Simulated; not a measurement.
# ClGeH₆N₃: one molecule under many settings

Aim: run ClGeH₆N₃ under a spread of inputs, and see what each costs and gives.

Program: an electronic-structure code, Gaussian basis. Level of theory: the settings change from run to run. These are calculated values, not measurements.

## 1. The geometry

The geometry comes from an earlier relaxation with PBE0-D4 in a triple-zeta def2 set; it is a stationary point, not always the lowest conformer.

SMILES `[NH2][Ge]([NH2])([NH2])[Cl]`, 11 atoms, charge 0, spin multiplicity 1.

Atoms are counted from 1 here; the program's logs count them from 0.

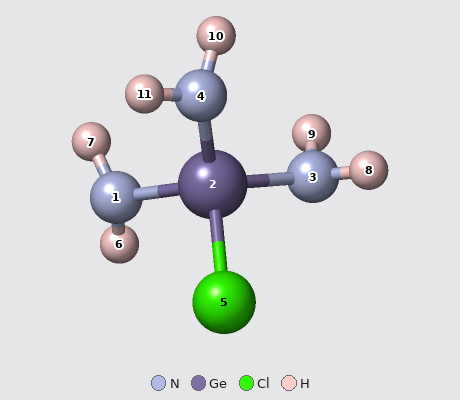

The geometry (nitrogen light blue, germanium purple, chlorine green, hydrogen pink); atoms are numbered from 1 in the order of the file.

Geometry (Å):

```
N    -1.4437    0.8647   -0.4552
Ge    0.2199    0.3488    0.0662
N     0.2124   -0.5392    1.6541
N     1.0955   -0.5613   -1.2422
Cl    1.3336    2.1538    0.4077
H    -2.0013    1.3430    0.2371
H    -1.9895    0.1588   -0.9262
H     1.1127   -0.8372    2.0003
H    -0.4614   -1.2865    1.7314
H     0.9061   -1.5510   -1.2884
H     1.0810   -0.1507   -2.1641
```

## 2. wB97X-V/STO-3G

File in.yaml:

```yaml
crystal:
  periodic: [false, false, false]
  atoms:
    - {symbol: N, position_ang: [-1.443736, 0.864688, -0.455171]}
    - {symbol: Ge, position_ang: [0.219896, 0.348760, 0.066227]}
    - {symbol: N, position_ang: [0.212390, -0.539219, 1.654082]}
    - {symbol: N, position_ang: [1.095486, -0.561280, -1.242248]}
    - {symbol: Cl, position_ang: [1.333561, 2.153807, 0.407713]}
    - {symbol: H, position_ang: [-2.001323, 1.342997, 0.237067]}
    - {symbol: H, position_ang: [-1.989452, 0.158771, -0.926201]}
    - {symbol: H, position_ang: [1.112731, -0.837177, 2.000258]}
    - {symbol: H, position_ang: [-0.461427, -1.286533, 1.731364]}
    - {symbol: H, position_ang: [0.906100, -1.551023, -1.288399]}
    - {symbol: H, position_ang: [1.080976, -0.150688, -2.164093]}
basis:
  gaussian: {orbitals: STO-3G}
hamiltonian: {xc: {name: wB97X-V}}
```

The run is started by

```
$ dft run in.yaml --threads 4 --pin off --events-out ev --progress --plain --max-ram 11315MiB
```

The log of the run:

```text
Functional definition: wB97X-V
  name "wB97X-V"
  cite "Mardirossian & Head-Gordon, Phys. Chem. Chem. Phys. 16, 9904 (2014) doi:10.1039/C3CP54374A"
  cite "Becke, J. Chem. Phys. 107, 8554 (1997) doi:10.1063/1.475007"
  cite "Vydrov & Van Voorhis, J. Chem. Phys. 133, 244103 (2010) doi:10.1063/1.3521275"
  parameter omega = 0.3/bohr
  parameter cx = 0.167
  parameter cx1 = 0.603
  parameter cx2 = 1.194
  parameter css0 = 0.556
  parameter css1 = -0.257
  parameter cos0 = 1.219
  parameter cos1 = -1.850
  parameter b = 6.0
  parameter c = 0.01
  exchange = spin_sum(e_x_unif_sr(omega)*poly(b97_u_x, 1 - cx, cx1, cx2)) + cx*exact_x_sr(omega) + exact_x_lr(omega)
  correlation = spin_sum(e_c_pw_same_spin*poly(b97_u_same, css0, css1))
      + integral(e_c_pw_opposite_spin*poly(b97_u_opposite, cos0, cos1)) + vv10(b, c)
570 factors; integrals over basis functions are off by at most 3.0e-5 eV
195 factors; integrals over basis functions are off by at most 1.2e-6 eV
mean field evaluation 1: about -72754.6234 eV, gradient 2.6e1 eV
mean field evaluation 2: about -72756.7107 eV, gradient 1.1e1 eV
mean field evaluation 4: about -72757.0497 eV, gradient 2.5e-1 eV
mean field evaluation 8: about -72757.0210 eV, gradient 5.3e-3 eV
mean field -72757.02101616 eV, -2673.7712058637 hartree, gradient 3.9e-5 eV, S^2 0.000000; 0 other end points of the search recorded, 0 dependent functions left out
reference -72757.02101493 eV, -2673.7712058187 hartree; 38, 38 occupied and 10, 10 virtual orbitals, 570 factors
Total energy: -72757.02101493 eV, -2673.7712058187 hartree
```

Wall time 1.8 s (4 threads of Intel Xeon Platinum 8375C at 2.90GHz, shared host).

## 3. r2SCAN/x2c-TZVPPall

Options: high accuracy.

Edit in.yaml of step 2 so:

```diff
@@ -15,3 +15,5 @@
 basis:
-  gaussian: {orbitals: STO-3G}
-hamiltonian: {xc: {name: wB97X-V}}
+  gaussian: {orbitals: x2c-TZVPPall}
+hamiltonian: {xc: {name: r2SCAN}}
+accuracy: high
+output: {forces: true}
```

Launched as before.

The log of the run, shortened:

```text
Functional definition: r2SCAN
  name "r2SCAN"
  cite "Furness, Kaplan, Ning, Perdew & Sun, J. Phys. Chem. Lett. 11, 8208 (2020) doi:10.1021/acs.jpclett.0c02405"
  cite "Furness, Kaplan, Ning, Perdew & Sun, J. Phys. Chem. Lett. 11, 9248 (2020) doi:10.1021/acs.jpclett.0c03077"
  parent r2scan
[...]
4616 factors; integrals over basis functions are off by at most 5.3e-8 eV
[...]
mean field -74244.37986981 eV, -2728.4306355674 hartree, gradient 5.8e-8 eV, S^2 0.000000; 0 other end points of the search recorded, 0 dependent functions left out
[...]
reference -74244.37987073 eV, -2728.4306356011 hartree; 38, 38 occupied and 229, 229 virtual orbitals, 4616 factors
Total energy: -74244.37987073 eV, -2728.4306356011 hartree
Relativity: scalar
Atom 0 at    -1.443736     0.864688    -0.455171 Å, force     0.031840     0.094515    -0.072302 eV/Å
Atom 1 at     0.219896     0.348760     0.066227 Å, force    -0.056710    -0.100143    -0.017964 eV/Å
Atom 2 at     0.212390    -0.539219     1.654082 Å, force    -0.017801     0.096026     0.075916 eV/Å
Atom 3 at     1.095486    -0.561280    -1.242248 Å, force     0.111577     0.028291     0.032795 eV/Å
Atom 4 at     1.333561     2.153807     0.407713 Å, force     0.009095     0.016808     0.003801 eV/Å
Atom 5 at    -2.001323     1.342997     0.237067 Å, force    -0.015037    -0.011772     0.040364 eV/Å
Atom 6 at    -1.989452     0.158771    -0.926201 Å, force    -0.012140    -0.044367     0.016084 eV/Å
Atom 7 at     1.112731    -0.837177     2.000258 Å, force     0.031452    -0.028328    -0.016180 eV/Å
Atom 8 at    -0.461427    -1.286533     1.731364 Å, force    -0.005466    -0.039689    -0.030325 eV/Å
Atom 9 at     0.906100    -1.551023    -1.288399 Å, force    -0.043518    -0.021281    -0.003920 eV/Å
Atom 10 at     1.080976    -0.150688    -2.164093 Å, force    -0.033292     0.009940    -0.028267 eV/Å
Dipole moment:    -0.432796    -0.725375    -0.131388 e Å
```

Wall time 21 s (4 threads of Intel Xeon Platinum 8375C at 2.90GHz, shared host); peak memory 1.9 GiB.

Largest force 0.124 eV/Å, dipole 4.11 D.

## 4. wPBEh/6-31G

Set apart from the defaults: the search for lower states set to light.

Edit in.yaml of step 3 so:

```diff
@@ -15,5 +15,5 @@
 basis:
-  gaussian: {orbitals: x2c-TZVPPall}
-hamiltonian: {xc: {name: r2SCAN}}
-accuracy: high
+  gaussian: {orbitals: 6-31G}
+hamiltonian: {xc: {name: wPBEh}}
+scf: {lower_state_search: light}
 output: {forces: true}
```

Launched as before.

The log of the run, shortened:

```text
Functional definition: wPBEh
  name "wPBEh"
  cite "Heyd, Scuseria & Ernzerhof, J. Chem. Phys. 118, 8207 (2003) doi:10.1063/1.1564060"
  cite "Krukau, Vydrov, Izmaylov & Scuseria, J. Chem. Phys. 125, 224106 (2006) doi:10.1063/1.2404663"
  cite "Heyd & Scuseria, J. Chem. Phys. 120, 7274 (2004) doi:10.1063/1.1668634"
  cite "Ernzerhof & Perdew, J. Chem. Phys. 109, 3313 (1998) doi:10.1063/1.476928"
  cite "Perdew, Burke & Ernzerhof, Phys. Rev. Lett. 77, 3865 (1996) doi:10.1103/PhysRevLett.77.3865"
  parent pbe
[...]
984 factors; integrals over basis functions are off by at most 2.8e-4 eV
121 factors; integrals over basis functions are off by at most 2.6e-7 eV
[...]
mean field -73583.60841674 eV, -2704.1477325541 hartree, gradient 4.6e-5 eV, S^2 0.000000; 0 other end points of the search recorded, 0 dependent functions left out
[...]
Atom 1 at     0.219896     0.348760     0.066227 Å, force    -0.299974    -0.444257    -0.107321 eV/Å
Atom 2 at     0.212390    -0.539219     1.654082 Å, force     0.207097    -0.590680    -0.602080 eV/Å
Atom 3 at     1.095486    -0.561280    -1.242248 Å, force    -0.847121    -0.090214    -0.175941 eV/Å
Atom 4 at     1.333561     2.153807     0.407713 Å, force     0.673149     1.089823     0.210739 eV/Å
Atom 5 at    -2.001323     1.342997     0.237067 Å, force    -0.040692     0.444989    -0.043256 eV/Å
Atom 6 at    -1.989452     0.158771    -0.926201 Å, force    -0.113780     0.057927    -0.448647 eV/Å
Atom 7 at     1.112731    -0.837177     2.000258 Å, force     0.179101     0.237676     0.345982 eV/Å
Atom 8 at    -0.461427    -1.286533     1.731364 Å, force    -0.353833     0.039026     0.303706 eV/Å
Atom 9 at     0.906100    -1.551023    -1.288399 Å, force     0.338728    -0.302782     0.097001 eV/Å
Atom 10 at     1.080976    -0.150688    -2.164093 Å, force     0.372757     0.207995    -0.135577 eV/Å
Dipole moment:    -0.610408    -1.026883    -0.185141 e Å
```

Wall time 2 s (4 threads of Intel Xeon Platinum 8375C at 2.90GHz, shared host).

Largest force 1.298 eV/Å, dipole 5.81 D.

## 5. PBE/def2-SVP

Edit in.yaml of step 4 so:

```diff
@@ -15,5 +15,4 @@
 basis:
-  gaussian: {orbitals: 6-31G}
-hamiltonian: {xc: {name: wPBEh}}
-scf: {lower_state_search: light}
+  gaussian: {orbitals: def2-SVP}
+hamiltonian: {xc: {name: PBE}}
 output: {forces: true}
```

The command is unchanged.

The log of the run, shortened:

```text
Functional definition: PBE
  name "PBE"
  cite "Perdew, Burke & Ernzerhof, Phys. Rev. Lett. 77, 3865 (1996) doi:10.1103/PhysRevLett.77.3865"
  parent pbe
[...]
1410 factors; their error is unknown
[...]
mean field -73577.32702510 eV, -2703.9168956690 hartree, gradient 1.8e-5 eV, S^2 0.000000; 0 other end points of the search recorded, 0 dependent functions left out
[...]
reference -73577.32706275 eV, -2703.9168970526 hartree; 38, 38 occupied and 84, 84 virtual orbitals, 1410 factors
Total energy: -73577.32706275 eV, -2703.9168970526 hartree
Atom 0 at    -1.443736     0.864688    -0.455171 Å, force     0.359435     0.252198    -0.259417 eV/Å
Atom 1 at     0.219896     0.348760     0.066227 Å, force    -0.087221    -0.144176    -0.027197 eV/Å
Atom 2 at     0.212390    -0.539219     1.654082 Å, force    -0.150943     0.486385     0.063411 eV/Å
Atom 3 at     1.095486    -0.561280    -1.242248 Å, force     0.315816     0.179448     0.351279 eV/Å
Atom 4 at     1.333561     2.153807     0.407713 Å, force     0.277284     0.449583     0.086416 eV/Å
Atom 5 at    -2.001323     1.342997     0.237067 Å, force    -0.372209     0.323323     0.454654 eV/Å
Atom 6 at    -1.989452     0.158771    -0.926201 Å, force    -0.371311    -0.462253    -0.315188 eV/Å
Atom 7 at     1.112731    -0.837177     2.000258 Å, force     0.594893    -0.196097     0.237633 eV/Å
Atom 8 at    -0.461427    -1.286533     1.731364 Å, force    -0.443636    -0.498526     0.059783 eV/Å
Atom 9 at     0.906100    -1.551023    -1.288399 Å, force    -0.120065    -0.661044    -0.036441 eV/Å
Atom 10 at     1.080976    -0.150688    -2.164093 Å, force    -0.002045     0.271158    -0.614933 eV/Å
Dipole moment:    -0.444244    -0.745096    -0.135074 e Å
```

Wall time 1.1 s (4 threads of Intel Xeon Platinum 8375C at 2.90GHz, shared host).

Largest force 0.673 eV/Å, dipole 4.22 D.

## 6. r2SCANh/cc-pVTZ

Set apart from the defaults: atoms shaken by 0.03 Å, D4 dispersion.

File in.yaml:

```yaml
crystal:
  periodic: [false, false, false]
  atoms:
    - {symbol: N, position_ang: [-1.394309, 0.845332, -0.476239]}
    - {symbol: Ge, position_ang: [0.191362, 0.330840, 0.023313]}
    - {symbol: N, position_ang: [0.189829, -0.587071, 1.627515]}
    - {symbol: N, position_ang: [1.112580, -0.529617, -1.243838]}
    - {symbol: Cl, position_ang: [1.294074, 2.135079, 0.426745]}
    - {symbol: H, position_ang: [-1.999493, 1.339793, 0.192760]}
    - {symbol: H, position_ang: [-1.994779, 0.182213, -0.955167]}
    - {symbol: H, position_ang: [1.141598, -0.824896, 1.921644]}
    - {symbol: H, position_ang: [-0.439620, -1.328193, 1.675115]}
    - {symbol: H, position_ang: [0.900208, -1.532849, -1.284718]}
    - {symbol: H, position_ang: [1.032261, -0.164241, -2.166180]}
basis:
  gaussian: {orbitals: cc-pVTZ}
hamiltonian: {xc: {name: r2SCANh}, dispersion: d4}
output: {forces: true}
```

The command is unchanged.

The log of the run, shortened:

```text
Functional definition: r2SCANh
  name "r2SCANh"
  cite "Bursch, Neugebauer, Ehlert & Grimme, J. Chem. Phys. 156, 134105 (2022) doi:10.1063/5.0086040"
  cite "Furness, Kaplan, Ning, Perdew & Sun, J. Phys. Chem. Lett. 11, 8208 (2020) doi:10.1021/acs.jpclett.0c02405"
  cite "Furness, Kaplan, Ning, Perdew & Sun, J. Phys. Chem. Lett. 11, 9248 (2020) doi:10.1021/acs.jpclett.0c03077"
  parent r2scan
[...]
1555 factors; their error is unknown
[...]
mean field -73610.79924184 eV, -2705.1469769458 hartree, gradient 1.8e-5 eV, S^2 0.000000; 0 other end points of the search recorded, 0 dependent functions left out
[...]
reference -73610.79925316 eV, -2705.1469773618 hartree; 38, 38 occupied and 213, 213 virtual orbitals, 1555 factors
Total energy: -73610.87150043 eV, -2705.1496324001 hartree
Atom 0 at    -1.394309     0.845332    -0.476239 Å, force    -3.002735     0.731085    -0.215322 eV/Å
Atom 1 at     0.191362     0.330840     0.023313 Å, force     1.369831    -0.410323     1.761533 eV/Å
Atom 2 at     0.189829    -0.587071     1.627515 Å, force     1.791818     1.860025    -0.645078 eV/Å
Atom 3 at     1.112580    -0.529617    -1.243838 Å, force     0.103494    -1.488255    -0.090021 eV/Å
Atom 4 at     1.294074     2.135079     0.426745 Å, force     0.036825     0.060608     0.036615 eV/Å
Atom 5 at    -1.999493     1.339793     0.192760 Å, force     0.762987    -0.255966    -0.436807 eV/Å
Atom 6 at    -1.994779     0.182213    -0.955167 Å, force     0.383792     0.085084    -0.022964 eV/Å
Atom 7 at     1.141598    -0.824896     1.921644 Å, force    -0.797106    -0.133626    -0.045874 eV/Å
Atom 8 at    -0.439620    -1.328193     1.675115 Å, force    -0.891290    -1.462638     0.183528 eV/Å
Atom 9 at     0.900208    -1.532849    -1.284718 Å, force     0.226681     0.657730     0.076034 eV/Å
Atom 10 at     1.032261    -0.164241    -2.166180 Å, force     0.015705     0.356277    -0.601644 eV/Å
Dipole moment:    -0.529737    -0.734678    -0.234615 e Å
```

Run time: 7 s. Hardware: 4 threads of Intel Xeon Platinum 8375C at 2.90GHz, shared host; peak memory 0.91 GiB.

Largest force 3.098 eV/Å, dipole 4.49 D.

(Continued in part 2 of 2.)
